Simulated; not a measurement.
# BAs (F-43m): modes against uniaxial strain along [110], part 2 of 3

Wanted: the shifts of the zone-centre modes of BAs (F-43m) with strain.

DFT PBE, scalar-relativistic, plane waves, PAW; PAW set soft_1.

So far. Step 3 (Tight relaxation): The forces vanish by symmetry and the pressure is 0.000 GPa, within the tolerances set. The cell now holds 13.90 Å³/atom.

## Step 4: Zone-centre response at rest

The modes at rest are the reference of the series, and the response to a field gives the dielectric tensor and the Born charges.

The input, input.yaml:

```yaml
crystal:
  lattice:
    - [0.0, 2.4046640114, 2.4046640114]
    - [2.4046640114, 0.0, 2.4046640114]
    - [2.4046640114, 2.4046640114, 0.0]
  atoms:
    - { symbol: B, position: [0.0, 0.0, 0.0] }
    - { symbol: As, position: [0.75, 0.75, 0.75] }
kpoints:
  mp_grid: { grid: [12, 12, 12] }
hamiltonian:
  xc: pbe
  pseudopotentials: { kind: paw, paw: { folder: soft_1 } }
scf:
  occupations: { method: fixed }
output:
  eigenvalues: true
phonons:
  method: dfpt
  dielectric: true
  rigid_motions: translations
```

On the command line:

```
$ dft run input.yaml --threads 4 --pin off --max-ram 10240MiB --backend cpu --events-out ev --progress --plain --runs-dir out
```

Numbers of over 12 decimals in the logs are rounded to 6 here.

Output:

```text
[...]
Crystal: 2 atoms, lattice volume = 27.810 Å³
Basis set: ecut = 420 eV, 537 PW (Γ), exchange–correlation on 48×48×48 points (8 copies of the dense FFT grid, shifted against one another)
Bands: 13, of which v1, the nominal top of the filled ones, is band 9 counted from 1 (8 counted from 0)
Symmetry: 24 space group operations
k-points: 280 of 1728 (irreducible under 4 space group operations, time reversal used)
[...]
SCF iter   1: F=—  HF=-5012.713307 eV  |F-HF|=—  |Δ(HF+E_count)|=         —  Δρ=7.54e-2  dr2=2.06e0  ethr=3.10e-3  ⟨swp⟩=4.4  Hψ=18509  notcnv=0  defer=303
[...]
SCF iter   9: F=-5012.111814 eV  HF=-5012.111814 eV  |F-HF|=0.00e0  |Δ(HF+E_count)|=  4.18e-11  Δρ=5.31e-8  dr2=6.77e-13  ethr=1.00e-12  ⟨swp⟩=6.0  Hψ=15300  notcnv=0
SCF 1 converged in 9 iterations: F = -5012.111814 eV  dr2 = 6.77e-13
[...]
NSCF: frozen V_eff on 1 k-points
DFPT response loops at Γ: preconditioner auto → none (the input reference at scf.mixing.eps_inf says where Resta's filter doesn't serve); β = 0.50; Broyden in place of MSR1
── the response to a field inside a basis, on 12×12×12 k-points: an SCF that follows is theirs, and a resumed run solves both again ──
Bands: 10, of which v1, the nominal top of the filled ones, is band 9 counted from 1 (8 counted from 0)
k-points: 182 of 1728 (irreducible under 6 space group operations, time reversal used)
[...]
Eigensolver: Dense (182 Hₖ)
SCF iter   1: F=—  HF=-5012.111058 eV  |F-HF|=—  |Δ(HF+E_count)|=         —  Δρ=1.15e-4  dr2=9.16e-7  ethr=1.00e-1
[...]
SCF iter   3: F=-5012.111060 eV  HF=-5012.111060 eV  |F-HF|=2.04e-8  |Δ(HF+E_count)|=   4.47e-7  Δρ=1.18e-5  dr2=2.37e-8  ethr=1.67e-9
SCF 1 converged in 3 iterations: F = -5012.111060 eV  dr2 = 2.37e-8
[...]
SCF converged after 9 iterations
Free energy (F): -5012.111814 eV
[...]
Internal energy: -5012.111814 eV  (E = F + TS)
E sigma→0 (E₀):  -5012.111814 eV
Fermi energy:    10.388452 eV
[...]
--- Band table (eV; the first three rows and the last of 280) ---
  k-point 0: bands = [... 5 lower, -4.8297, 10.3885, 10.3885, 10.3885, 13.6430, 13.6430, 13.6430, 14.8022]
  k-point 1: bands = [... 5 lower, -4.7178, 9.3576, 10.1752, 10.1752, 13.7547, 13.9245, 13.9245, 15.4693]
  k-point 2: bands = [... 5 lower, -4.3857, 7.4645, 9.7225, 9.7225, 13.5943, 14.5136, 14.5136, 16.8537]
  k-point 279: bands = [... 5 lower, -0.6068, 2.4289, 5.0302, 5.3202, 15.6488, 16.2166, 17.1596, 17.3075]
--- Phonons (Γ-DFPT): 2 representative perturbations + reference, on 280 of 1728 k-points (Σ response iterations 6) ---
  k mesh reduced under 4 symmetry operations, with k and −k counted as one. Each operation leaves every solved perturbation unchanged. A smaller set is not considered because the run solves the response to a homogeneous field
  ASR residual: 3.581e-5 → 0.000e0 eV/Å²; symmetrization residual: 4.791e-7 eV/Å²
  ASR residual per site (eV/Å²): 3.58e-5 7.76e-6
  Γ frequencies (cm⁻¹): 0.00 0.00 0.00 677.20 677.20 677.20
  ε∞ (high-frequency dielectric tensor):
        9.858622    -0.000000     0.000000
       -0.000000     9.858622     0.000000
        0.000000     0.000000     9.858622
  ε⁰ (static dielectric tensor: ions relaxed, cell fixed):
        9.938155    -0.000000     0.000000
       -0.000000     9.938155     0.000000
        0.000000     0.000000     9.938155
  ε⁰ − ε∞ (ionic part):
        0.079533    -0.000000     0.000000
       -0.000000     0.079533     0.000000
        0.000000     0.000000     0.079533
  softest optical mode at Γ: 677.20 cm⁻¹; the repairs (sum rule, projections) moved no ω² at Γ by more than (0.99 cm⁻¹)²
  Born effective charges Z* (e; rows j = field, columns β = displacement):
    site 0:
        -0.44129    0.00000   -0.00000
        -0.00000   -0.44129   -0.00000
        -0.00000   -0.00000   -0.44129
    site 1:
         0.44129   -0.00000    0.00000
         0.00000    0.44129    0.00000
         0.00000    0.00000    0.44129
  Z* charge neutrality: 1.207e-4 e pre-enforcement
  solved inside a basis spanned on kpoints, on 12×12×12 k-points, its susceptibility summed on 16×16×16: ε∞ is read to err by 2.8e-2, Z* by 1.5e-2 e (field_mesh: kpoints solves on kpoints); Z* is corrected for what the basis lacks
  optical modes at Γ without the LO–TO term, one row a degenerate level:
      ω (cm⁻¹)  modes    IR ((D/Å)²/amu)
        677.20      3             1.4267
  optical modes at Γ + LO–TO along q̂ = [1.0000, 0.0000, 0.0000]:
      ω (cm⁻¹)  modes    IR ((D/Å)²/amu)
        677.20      2             0.9511
        679.93      1             0.4756
  optical modes at Γ + LO–TO along q̂ = [0.0000, 1.0000, 0.0000]:
      ω (cm⁻¹)  modes    IR ((D/Å)²/amu)
        677.20      2             0.9511
        679.93      1             0.4756
  optical modes at Γ + LO–TO along q̂ = [0.0000, 0.0000, 1.0000]:
      ω (cm⁻¹)  modes    IR ((D/Å)²/amu)
        677.20      2             0.9511
        679.93      1             0.4756
```

It took 19 s on 4 threads of Arm Neoverse V2, shared host; peak memory 0.68 GiB; 71 s of CPU time.

The column dr2 measures how far the density is from self-consistency, as an energy; F and HF (Harris–Foulkes) agree once it is small.

Numbers from this step:

```yaml
sum_rule_residual_before_enforcement: 3.58e-5 eV/Å²
miss_of_the_charge_sum_rule: 1.21e-4 e
estimated_error_of_the_dielectric_tensor: 0.02818
estimated_error_of_the_born_charges: 0.01546 e
point_group: -43m
highest_optical_mode_at_the_zone_centre_no_lo_to_term: 677.2 cm⁻¹
lowest_optical_zone_centre_mode: 677.2 cm⁻¹
mean_high_frequency_dielectric_constant: 9.859
largest_born_charge_third_of_the_trace: -0.4413 e
mean_static_dielectric_constant: 9.938
top_of_the_zone_centre_spectrum_with_the_field: 679.9 cm⁻¹
```

Without the LO-TO term. Patterns of degenerate modes are one choice out of their space. The modes at Γ (shares of kinetic energy by element, %):

```
mode  frequency (cm⁻¹)  symmetry  B %  As %
   1               0.0  acoustic   13    87
   2               0.0  acoustic   13    87
   3               0.0  acoustic   13    87
   4             677.2        T2   87    13
   5             677.2        T2   87    13
   6             677.2        T2   87    13
```

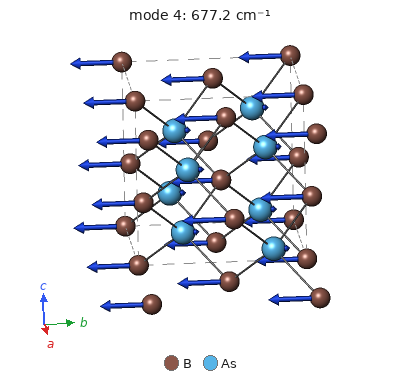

Displacement patterns of mode 4 at Γ; arrows are exaggerated. Bonds to atoms that aren't drawn are left out. 2×1×1 conventional cells are drawn. Some periodic images of atoms are drawn too.

Optical modes at the zone centre, without and with the macroscopic field of the longitudinal modes; each column is sorted by frequency, so a row need not hold one and the same mode. Modes with and without the field, by row:

| rank among optical modes | no field (cm⁻¹) | q along (1, 0, 0) (cm⁻¹) |
| --- | --- | --- |
| 1 | 677.2 | 677.2 |
| 2 | 677.2 | 677.2 |
| 3 | 677.2 | 679.9 |

Born charge (rows field, columns displacement) (e), principal values of the symmetric part by kind of site:

```
atom  atoms with these values      low   middle     high     mean
  B1                        1  -0.4413  -0.4413  -0.4413  -0.4413
 As2                        1   0.4413   0.4413   0.4413   0.4413
```

In full for As2:

```
0.4413 0.0000 0.0000
0.0000 0.4413 0.0000
0.0000 0.0000 0.4413
```

High-frequency dielectric tensor:

```
9.86 0.00 0.00
0.00 9.86 0.00
0.00 0.00 9.86
```

Static dielectric tensor (ions relaxed, fixed cell):

```
9.94 0.00 0.00
0.00 9.94 0.00
0.00 0.00 9.94
```

Transverse modes. Infrared lines, with heights relative to the strongest:

| position (cm⁻¹) | label | relative intensity |
| --- | --- | --- |
| 677 | T2 | 100 |

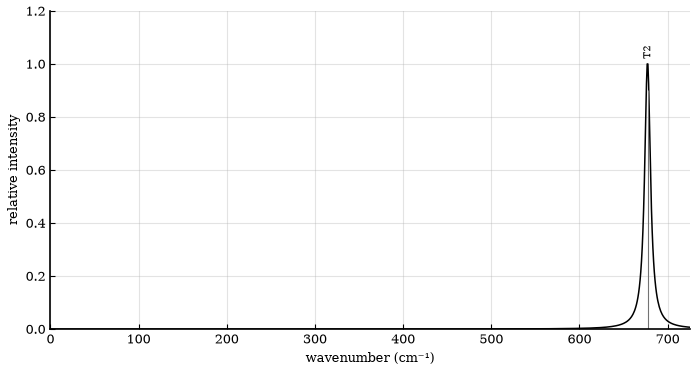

The infrared spectrum, broadened with Lorentzians of width 8 cm⁻¹; bars mark the lines.

Before it was imposed, the acoustic sum rule was missed by 3.6e-5 eV/Å² and the charge sum rule by 1.2e-4 e. Small misses are needed for a sound result but don't prove that mesh and cutoff are converged. The lowest optical mode is real, 677 cm⁻¹.

## Step 5: A member of the series: uniaxial strain of +4 % along [110]

The cell takes a uniaxial strain of +4 % along [110]. The strained length and the angles are held, while the rest of the cell and the atoms relax.

The input, input.yaml:

```yaml
crystal:
  lattice:
    - [0.0486950752, 2.4521554966, 2.3876741574]
    - [2.4521554966, 0.0486950752, 2.3876741574]
    - [2.5008505718, 2.5008505718, -1.0e-10]
  atoms:
    - { symbol: B, position: [-0.0011928301, -0.0011928301, 0.0011928301] }
    - { symbol: As, position: [0.7511928301, 0.7511928301, 0.7488071699] }
  conventional_axes: [[0, 0, 1], [1, -1, 0], [1, 1, -1]]
kpoints:
  mp_grid: { grid: [12, 12, 12] }
hamiltonian:
  xc: pbe
  pseudopotentials: { kind: paw, paw: { folder: soft_1 } }
scf:
  occupations: { method: gaussian, width: 0.02 }
output:
  forces: true
  stress: true
  eigenvalues: true
relax:
  adjacent_minimum: "off"
  f_tol: 0.001
  max_steps: 60
  cell: { stress_tol: 0.01, fix: [a, angles] }
```

Output:

```text
[...]
Crystal: 2 atoms, lattice volume = 28.703 Å³
Basis set: ecut = 420 eV, 555 PW (Γ), exchange–correlation on 48×48×48 points (8 copies of the dense FFT grid, shifted against one another)
Bands: 13, of which v1, the nominal top of the filled ones, is band 9 counted from 1 (8 counted from 0)
Symmetry: 4 space group operations
[...]
k-points: 280 of 1728 (time reversal used)
[...]
--- Relaxed structure (4 steps of the walk, 4 accepted, 1 SCFs on fresh bases) ---
[...]
cell:  # Å, volume = 28.6299 Å³
    - [0.048879, 2.451972, 2.381942]
    - [2.451972, 0.048879, 2.381942]
    - [2.5008505718, 2.5008505718, -5.0000038826729726e-11]
  atoms:
    - { symbol: B, position: [-0.00154617, -0.00154617, 0.00154617] }
    - { symbol: As, position: [0.751546, 0.751546, 0.748454] }
[key lines of the parts left out:]
SCF converged after 5 iterations
Free energy (F): -5012.074309 eV
Fermi energy:    10.471727 eV
P = ⅓ Tr σ = -3.4757 GPa (-34.757 kbar)
```

Elapsed: 11 s, on 4 threads; peak memory 0.45 GiB; 41 s of CPU time.

Step by step:

```
step  energy less that of the first step (eV)  largest force component (eV/Å)  pressure (GPa)  volume (Å³)
   1                                   0.0000                          0.0465           -3.75        28.70
   2                                  -0.0002                          0.0106           -3.45        28.62
   3                                  -0.0002                          0.0012           -3.45        28.62
   4                                  -0.0002                          0.0004           -3.47        28.63
  5*                                  -0.0002                          0.0003           -3.48        28.63
```

Relaxation steps marked * repeat the geometry before them on a plane-wave basis chosen anew for their cell, so energy and pressure can jump there.

The run keeps the 4 symmetry operations that it works with, so distortions that break them were not tested.

```
conventional cell, symmetrised  before  after  change
                         a (Å)   3.399  3.398  -0.0 %
                         b (Å)   3.537  3.537  -0.0 %
                         c (Å)   4.775  4.764  -0.2 %
              volume (Å³/atom)   14.35  14.31  -0.3 %
```

The relaxed structure:

```
B As
1.0
     0.04888    2.45197    2.38194
     2.45197    0.04888    2.38194
     2.50085    2.50085    0.00000
B As
1 1
Direct
  0.99845 0.99845 0.00155
  0.75155 0.75155 0.74845
```

Numbers from this step:

```yaml
pressure: -3.476 GPa
gap_on_the_k_mesh: 0.7317 eV
volume_per_atom: 14.31 Å³
```

The largest force component left is 0.35 meV/Å.

## Step 6: Zone-centre modes of the member: uniaxial strain of +4 % along [110]

The zone-centre modes follow for uniaxial strain of +4 % along [110].

input.yaml, the sections that differ from step 5:

```yaml
crystal:
  lattice:
    - [0.0488785479, 2.4519720239, 2.3819417364]
    - [2.4519720239, 0.0488785479, 2.3819417364]
    - [2.5008505718, 2.5008505718, -1.0e-10]
  atoms:
    - { symbol: B, position: [-0.0015461741, -0.0015461741, 0.0015461741] }
    - { symbol: As, position: [0.7515461741, 0.7515461741, 0.7484538259] }
scf:
  occupations: { method: fixed }
output:
  eigenvalues: true
phonons:
  method: dfpt
# kpoints, hamiltonian: as in step 5
# relax: removed
```

Output:

```text
zone centre: on kpoints.mp_grid the ground state, and the responses unless they are solved on pairs of k-points, stand on 476 of the mesh's 1728 k-points, reduced under 2 symmetry operations, with k and −k counted as one. Each operation leaves every solved displacement unchanged or reverses it
[...]
Crystal: 2 atoms, lattice volume = 28.630 Å³
Basis set: ecut = 420 eV, 555 PW (Γ), exchange–correlation on 48×48×48 points (8 copies of the dense FFT grid, shifted against one another)
Bands: 13, of which v1, the nominal top of the filled ones, is band 9 counted from 1 (8 counted from 0)
Symmetry: 4 space group operations
k-points: 476 of 1728 (irreducible under 2 space group operations, time reversal used)
[...]
SCF iter   1: F=—  HF=-5012.627499 eV  |F-HF|=—  |Δ(HF+E_count)|=         —  Δρ=7.17e-2  dr2=1.93e0  ethr=3.10e-3  ⟨swp⟩=4.4  Hψ=31514  notcnv=0  defer=576
[...]
SCF iter   9: F=-5012.074309 eV  HF=-5012.074309 eV  |F-HF|=2.27e-11  |Δ(HF+E_count)|=  7.65e-10  Δρ=2.82e-7  dr2=1.24e-11  ethr=1.00e-12  ⟨swp⟩=8.0  Hψ=37735  notcnv=0
SCF 1 converged in 9 iterations: F = -5012.074309 eV  dr2 = 1.24e-11
[...]
SCF converged after 9 iterations
Free energy (F): -5012.074309 eV
[...]
Internal energy: -5012.074309 eV  (E = F + TS)
E sigma→0 (E₀):  -5012.074309 eV
Fermi energy:    10.106062 eV
[...]
--- Band table (eV; the first three rows and the last of 476) ---
  k-point 0: bands = [... 5 lower, -5.0121, 9.7606, 9.9801, 10.1061, 12.8560, 12.9488, 13.5400, 14.2007]
  k-point 1: bands = [... 5 lower, -4.9067, 8.7834, 9.7829, 9.8213, 13.1171, 13.3405, 13.7829, 14.7016]
  k-point 2: bands = [... 5 lower, -4.5949, 6.9239, 9.3486, 9.4231, 13.1926, 13.7975, 14.2893, 16.1011]
  k-point 475: bands = [... 5 lower, -0.9566, 1.8556, 5.6439, 6.1901, 10.8546, 11.6229, 20.7900, 20.9997]
[...]
ASR residual: 1.827e-4 → 0.000e0 eV/Å²; symmetrization residual: 6.874e-7 eV/Å²
  ASR residual per site (eV/Å²): 2.90e-5 1.83e-4
  Γ frequencies (cm⁻¹): 0.00 0.00 0.00 632.22 659.73 677.19
  non-analytic LO–TO correction: not included (Born effective charges unavailable; polar crystals: no LO–TO splitting at Γ)
```

Run time: 16 s. Hardware: 4 threads; peak memory 0.77 GiB; 58 s of CPU time.

Numbers from this step:

| Property | Result |
| --- | --- |
| sum-rule residual before enforcement | 1.83e-4 eV/Å² |
| point group | mm2 |
| lowest optical zone-centre mode | 632.2 cm⁻¹ |

Without the LO-TO term. Patterns of degenerate modes are one choice out of their space. Modes at Γ, with each element's share of the kinetic energy:

```
mode  frequency (cm⁻¹)  symmetry  B %  As %
   1               0.0  acoustic   13    87
   2               0.0  acoustic   13    87
   3               0.0  acoustic   13    87
   4             632.2        B2   87    13
   5             659.7        A1   87    13
   6             677.2        B1   87    13
```

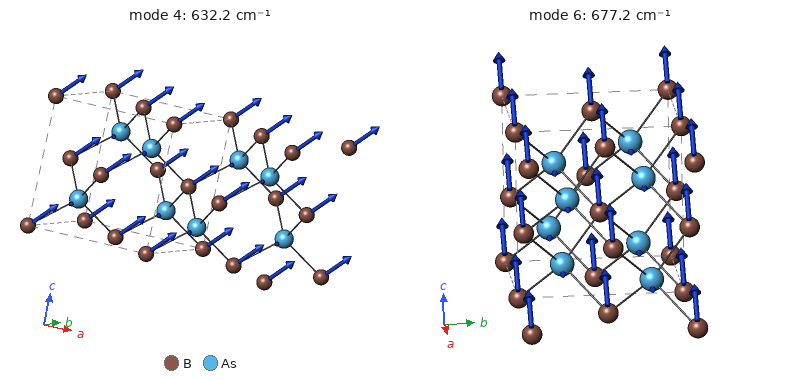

Displacement patterns of modes 4 and 6 at Γ; arrows are exaggerated. Bonds to atoms that aren't drawn are left out. 2×1×1 conventional cells are drawn. Some periodic images of atoms are drawn too.

Without the LO-TO term the lowest optical mode is real, 632 cm⁻¹, and the highest lies at 677.2 cm⁻¹.

## Step 7: A member of the series: uniaxial strain of -4 % along [110]

The cell takes a uniaxial strain of -4 % along [110]. The strained length and the angles are held, while the rest of the cell and the atoms relax.

The input, input.yaml:

```yaml
crystal:
  lattice:
    - [-0.048764185, 2.357241636, 2.4213555466]
    - [2.357241636, -0.048764185, 2.4213555466]
    - [2.308477451, 2.308477451, 0.0]
  atoms:
    - { symbol: B, position: [0.0013975475, 0.0013975475, -0.0013975475] }
    - { symbol: As, position: [0.7486024525, 0.7486024525, 0.7513975475] }
  conventional_axes: [[0, 0, 1], [1, -1, 0], [1, 1, -1]]
kpoints:
  mp_grid: { grid: [12, 12, 12] }
hamiltonian:
  xc: pbe
  pseudopotentials: { kind: paw, paw: { folder: soft_1 } }
scf:
  occupations: { method: gaussian, width: 0.02 }
output:
  forces: true
  stress: true
  eigenvalues: true
relax:
  adjacent_minimum: "off"
  f_tol: 0.001
  max_steps: 60
  cell: { stress_tol: 0.01, fix: [a, angles] }
```

Output:

```text
[...]
Crystal: 2 atoms, lattice volume = 26.897 Å³
Basis set: ecut = 420 eV, 533 PW (Γ), exchange–correlation on 48×48×48 points (8 copies of the dense FFT grid, shifted against one another)
Bands: 13, of which v1, the nominal top of the filled ones, is band 9 counted from 1 (8 counted from 0)
Symmetry: 4 space group operations
[...]
k-points: 280 of 1728 (time reversal used)
[...]
k-point 279: bands = [... 5 lower, -0.5698, 2.1372, 6.6136, 7.2842, 12.0900, 13.0106, 22.2458, 22.4374]
--- Relaxed structure (5 steps of the walk, 5 accepted, 1 SCFs on fresh bases) ---
[...]
cell:  # Å, volume = 26.9633 Å³
    - [-0.048972, 2.357450, 2.426862]
    - [2.357450, -0.048972, 2.426862]
    - [2.308477451, 2.308477451, 0.0]
  atoms:
    - { symbol: B, position: [0.00190966, 0.00190966, -0.00190966] }
    - { symbol: As, position: [0.748090, 0.748090, 0.751910] }
[key lines of the parts left out:]
SCF converged after 5 iterations
Free energy (F): -5012.067091 eV
Fermi energy:    11.548376 eV
P = ⅓ Tr σ = 4.4383 GPa (44.383 kbar)
```

The job ended after 12 s (4 threads; peak memory 0.44 GiB; 45 s of CPU time).

(Part 2 of 3 ends here.)

[Logs are printed without paths, hosts, clocks, repeated set-up lines and the standing remarks that a program may print on its own settings, such as how far it seeks lower states.]

[Hosts, paths, dates, database ids (printed as entryN), source tags and the programs' standing remarks are cut or masked in the printed files.]
